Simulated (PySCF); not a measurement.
**C₃F₆O: NMR shifts in gas and solvents, part 1 of 2**

Aim: compute the NMR shifts of C₃F₆O (`O=C(C(F)(F)F)C(F)(F)F`), and see what a dielectric continuum does where one was used.

Computed with PySCF 2.14.0, with density-fitted response routines of our own, on a single molecule, in the gas phase or a continuum. Atoms are numbered from 0 throughout.

**The experiment to reproduce.**

University of Colorado NMR facility, 19F NMR Reference Standards reports: ¹⁹F shift of F3, F4, F5, F7, F8, F9 against CFCl3 (phase not stated) -84.6 ppm.

How close the calculation comes is told below.

### Step 1. The starting structure

10 atoms, charge 0, multiplicity 1; geometry from: GFN2-xTB. The atoms were then displaced at random by about 0.01 Å, so the start is not that level's minimum.

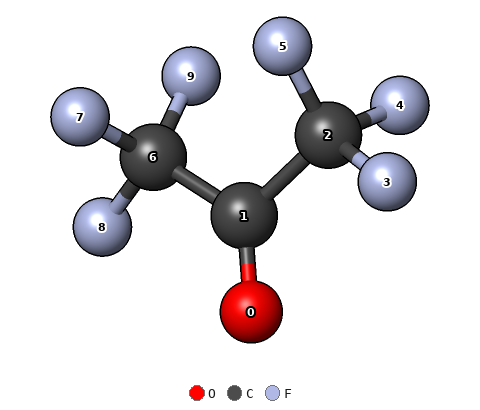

As it starts; oxygen red, carbon dark grey, fluorine light blue, atoms numbered; sticks join atoms by distance.

### Step 2. Optimising the geometry at PBE0-D3(BJ)/def2-TZVP

Job settings and geometry (Å):

```
{"job": {"xc": "PBE0", "basis": "def2-TZVP", "d3": "d3bj", "grid": 2, "shake": 0.01, "kind": "geom"}, "charge": 0, "multiplicity": 1}
O      0.181110    -0.454500     1.857280
C      0.055920    -0.167020     0.700960
C      1.263110     0.134080    -0.228180
F      2.382520     0.462580     0.496260
F      1.578830    -0.952420    -0.951920
F      1.024070     1.140710    -1.063460
C     -1.294440    -0.076860    -0.045880
F     -1.661340     1.206730    -0.167620
F     -2.251020    -0.717260     0.640840
F     -1.228330    -0.596970    -1.259330
```

The run is started by

```sh
$ OMP_NUM_THREADS=1 python probes_run.py task.json out
```

One launch serves the whole session: the jobs run in the order shown.

Output:

```text
step   0  E = -788.16495181  max force = 0.044176
step   1  E = -788.16819396  max force = 0.010910
step   2  E = -788.16883670  max force = 0.007108
step   3  E = -788.16913853  max force = 0.004047
step   4  E = -788.16923637  max force = 0.001998
step   5  E = -788.16925267  max force = 0.000345
step   6  E = -788.16925346  max force = 0.000108
optimisation converged
```

Run time: 4.3 min. Hardware: 1 thread of Arm Neoverse V2, shared host; peak memory 1.5 GiB.

The steps of the relaxation:

```csv
step,energy from step 0 (eV),largest force component (eV/Å)
0,0.0000,2.2716
1,-0.0882,0.5610
2,-0.1057,0.3655
3,-0.1139,0.2081
4,-0.1166,0.1027
5,-0.1170,0.0177
6,-0.1171,0.0056
```

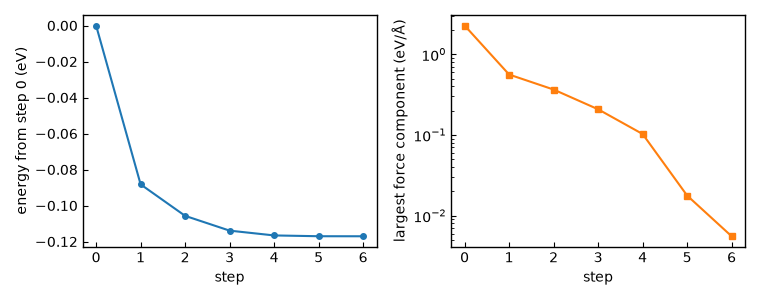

Energy and largest force along the relaxation.

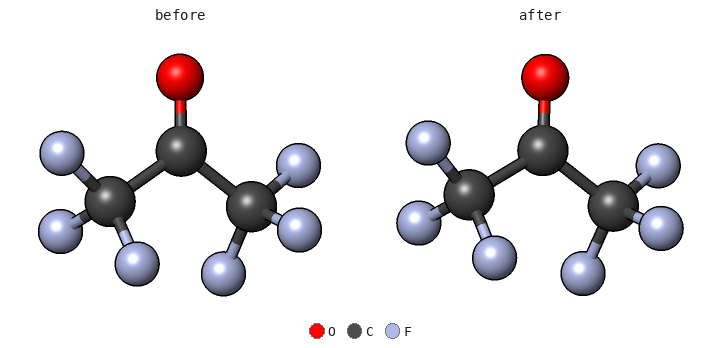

Before and after, at one scale.

Distances of close pairs at the start and the end, largest changes first:

```csv
bond,before (Å),after (Å),change (Å)
C2–F3,1.373,1.319,-0.054
C6–F8,1.340,1.319,-0.022
O0–C1,1.198,1.186,-0.012
C2–F4,1.343,1.332,-0.011
C6–F9,1.322,1.331,+0.009
C6–F7,1.341,1.332,-0.008
C1–C6,1.546,1.551,+0.005
C1–C2,1.553,1.552,-0.001
```

The next job starts from the end point, and lists it.

```csv
at the end point,value
point group (found at 0.08 Å tolerance),C2
"rotational constants (GHz, main isotopes)","2.191, 1.039, 0.937"
dipole moment (D),0.51
```

### Step 3. Nuclear shieldings: PBE0/pcSseg-2

Job settings and geometry (Å):

```
{"job": {"kind": "nmr", "xc": "PBE0", "basis": "pcSseg-2"}, "charge": 0, "multiplicity": 1}
O      0.101649    -0.446394     1.806957
C      0.039577    -0.162406     0.657272
C      1.311935     0.142314    -0.176717
F      2.314150     0.463079     0.619077
F      1.645031    -0.942740    -0.874109
F      1.095816     1.142640    -1.026679
C     -1.316535    -0.080632    -0.090944
F     -1.681116     1.196462    -0.197687
F     -2.247491    -0.735852     0.575030
F     -1.212654    -0.597104    -1.312866
```

Method: GIAO PBE0/pcSseg-2 NMR shielding, non-relativistic, gas phase.

Output:

```text
coarse grid: 10864 points
cycle   1  E = -787.7884760314  dE =  2.104e+00  |g| = 1.489e+00  |ddm| = 2.419e+00
cycle   2  E = -786.7037175078  dE =  1.085e+00  |g| = 2.956e+00  |ddm| = 1.912e+00
cycle   3  E = -788.1380127486  dE = -1.434e+00  |g| = 3.694e-01  |ddm| = 1.428e+00
cycle   4  E = -788.1577587936  dE = -1.975e-02  |g| = 1.631e-01  |ddm| = 2.336e-01
cycle   5  E = -788.1620492523  dE = -4.290e-03  |g| = 2.053e-02  |ddm| = 7.364e-02
cycle   6  E = -788.1621217843  dE = -7.253e-05  |g| = 6.606e-03  |ddm| = 1.545e-02
cycle   7  E = -788.1621299103  dE = -8.126e-06  |g| = 1.574e-03  |ddm| = 4.410e-03
final grid: 114456 points
cycle   8  E = -788.1535433557  dE = -1.087e-04  |g| = 1.085e-02  |ddm| = 3.772e-02
cycle   9  E = -788.1534753962  dE =  6.796e-05  |g| = 2.242e-02  |ddm| = 1.414e-02
cycle  10  E = -788.1535636060  dE = -8.821e-05  |g| = 1.137e-03  |ddm| = 1.005e-02
cycle  11  E = -788.1535637647  dE = -1.587e-07  |g| = 5.804e-04  |ddm| = 6.997e-04
cycle  12  E = -788.1535638126  dE = -4.787e-08  |g| = 6.396e-05  |ddm| = 2.240e-04
cycle  13  E = -788.1535638131  dE = -5.391e-10  |g| = 2.760e-05  |ddm| = 4.424e-05
converged SCF energy = -788.1535638131

GIAO shielding tensors (ppm)
atom      isotropic    diamagn.    paramagn.     s11        s22        s33       span
  0 O     -350.042     392.666    -742.708   -937.798   -490.165    377.838   1315.636
  1 C       -5.235     257.609    -262.845   -110.942     17.207     78.031    188.973
  2 C       59.948     242.139    -182.191     39.322     58.410     82.112     42.789
  3 F      265.920     465.402    -199.482    194.755    266.648    336.358    141.602
  4 F      250.833     468.308    -217.475    171.176    250.330    330.992    159.816
  5 F      264.580     469.218    -204.637    184.014    265.750    343.978    159.964
  6 C       59.935     242.182    -182.247     39.297     58.306     82.201     42.905
  7 F      251.262     468.358    -217.096    171.298    251.176    331.313    160.015
  8 F      266.262     465.409    -199.148    195.114    267.677    335.995    140.881
  9 F      264.219     469.215    -204.996    183.477    265.748    343.432    159.955
```

Run time: 51 s. Hardware: 1 thread of Arm Neoverse V2, shared host; peak memory 1.6 GiB.

The references, computed at this level on geometries of the same kind, shield at (ppm): ¹³C TMS 186.0, ¹⁹F CFCl3 174.3, ¹⁷O H2O 329.5. Their shielding less the atom's gives the shift. The references are single molecules in the gas phase, so shifts against H2O, NH3, PH3, H3PO4 or CFCl3 are not on the usual liquid scales and can be off by tens of ppm. Atoms listed in one row are averaged.

```csv
atoms,environment,σ (ppm),δ (ppm),measured
C1,ketone carbonyl carbon,-5.2,191.3,–
"C2, C6",CF3 carbon,59.9,126.1,–
O0,ketone oxygen,-350.0,679.6,–
"F3, F4, F5, F7, F8, F9",fluorine of a CF3 group,260.5,-86.2,-84.6
```

Measured data from: University of Colorado NMR facility, 19F NMR Reference Standards, against CFCl3.

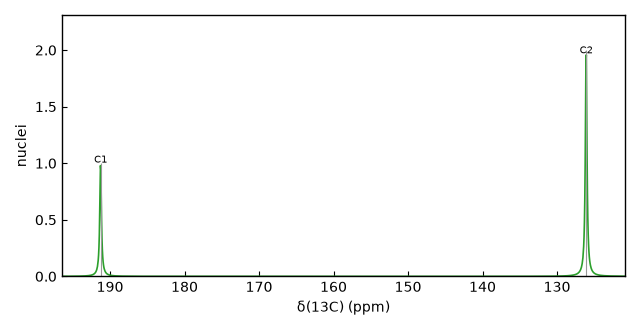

¹³C lines at the computed shifts, without couplings. Lines are broadened to a width of 0.26 ppm (Lorentzian).

Charges from the same density, by scheme (e):

```csv
atoms,Mulliken,IAO,Hirshfeld,ESP fit
O0,-0.26,-0.30,-0.16,-0.31
C1,0.16,0.30,0.13,0.24
"C2, C6",0.70,0.79,0.25,0.61
"F3, F4, F5, F7, F8, F9",-0.22,-0.26,-0.08,-0.19
```

ESP fit charges:

```csv
atom,value (e)
O0,-0.31
C1,0.24
C2,0.60
F3,-0.18
F4,-0.19
F5,-0.20
C6,0.61
F7,-0.19
F8,-0.18
F9,-0.21
```

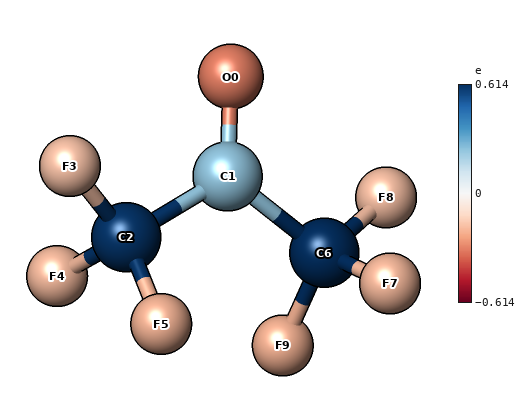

ESP fit charges, as colours on the atoms.

Mayer bond orders: O0–C1 2.08, C1–C2 0.92, C2–F3 1.06, C2–F4 1.02, C2–F5 1.03, C1–C6 0.92, C6–F7 1.02, C6–F8 1.06, C6–F9 1.03.

### Step 4. Shielding tensors: KT3/pcSseg-2

Settings changed since step 3:

```diff
@@ -1,2 +1,2 @@
-{"job": {"kind": "nmr", "xc": "PBE0", "basis": "pcSseg-2"}, "charge": 0, "multiplicity": 1}
+{"job": {"kind": "nmr", "xc": "KT3", "basis": "pcSseg-2", "pop": false}, "charge": 0, "multiplicity": 1}
 O      0.101649    -0.446394     1.806957
```

Method: GIAO KT3/pcSseg-2 NMR shielding, non-relativistic, gas phase.

Output:

```text
coarse grid: 10864 points
cycle   1  E = -798.2244956594  dE =  2.096e+00  |g| = 1.788e+00  |ddm| = 2.404e+00
cycle   2  E = -795.5640531091  dE =  2.660e+00  |g| = 4.293e+00  |ddm| = 2.824e+00
cycle   3  E = -798.6492534215  dE = -3.085e+00  |g| = 6.353e-01  |ddm| = 2.422e+00
cycle   4  E = -798.6987728780  dE = -4.952e-02  |g| = 3.857e-01  |ddm| = 5.602e-01
cycle   5  E = -798.7254280109  dE = -2.666e-02  |g| = 6.332e-02  |ddm| = 2.256e-01
cycle   6  E = -798.7262347980  dE = -8.068e-04  |g| = 1.665e-02  |ddm| = 6.890e-02
cycle   7  E = -798.7262790280  dE = -4.423e-05  |g| = 7.742e-03  |ddm| = 1.140e-02
cycle   8  E = -798.7262875539  dE = -8.526e-06  |g| = 2.033e-03  |ddm| = 4.179e-03
final grid: 114456 points
cycle   9  E = -798.7202111190  dE = -5.697e-04  |g| = 4.781e-02  |ddm| = 1.426e-01
cycle  10  E = -798.7194292363  dE =  7.819e-04  |g| = 8.461e-02  |ddm| = 5.656e-02
cycle  11  E = -798.7205004708  dE = -1.071e-03  |g| = 1.199e-02  |ddm| = 4.218e-02
cycle  12  E = -798.7205269716  dE = -2.650e-05  |g| = 2.516e-03  |ddm| = 6.797e-03
cycle  13  E = -798.7205280816  dE = -1.110e-06  |g| = 5.331e-04  |ddm| = 1.747e-03
cycle  14  E = -798.7205281273  dE = -4.569e-08  |g| = 2.136e-04  |ddm| = 4.749e-04
cycle  15  E = -798.7205281342  dE = -6.977e-09  |g| = 5.113e-05  |ddm| = 1.182e-04
cycle  16  E = -798.7205281347  dE = -4.823e-10  |g| = 7.716e-06  |ddm| = 3.659e-05
converged SCF energy = -798.7205281347

GIAO shielding tensors (ppm)
atom      isotropic    diamagn.    paramagn.     s11        s22        s33       span
  0 O     -277.747     392.683    -670.430   -780.283   -416.115    363.157   1143.440
  1 C        4.986     258.930    -253.944    -88.223     27.984     75.197    163.420
  2 C       58.510     243.874    -185.364     36.707     57.811     81.011     44.304
  3 F      255.178     466.767    -211.589    185.339    251.854    328.340    143.001
  4 F      238.590     470.467    -231.877    160.698    235.306    319.767    159.069
  5 F      252.909     471.416    -218.507    174.733    248.988    335.006    160.274
  6 C       58.496     243.896    -185.401     36.680     57.699     81.108     44.428
  7 F      239.039     470.521    -231.482    160.846    236.148    320.124    159.278
  8 F      255.524     466.764    -211.240    185.682    252.848    328.043    142.360
  9 F      252.497     471.414    -218.917    174.178    248.991    334.322    160.144
```

Run time: 64 s. Hardware: 1 thread of Arm Neoverse V2, shared host; peak memory 1.3 GiB.

This run: δ C1 178.3, C2 124.7, O0 603.0, F3 -103.5 ppm (means over like atoms).

(Continued in part 2 of 2.)
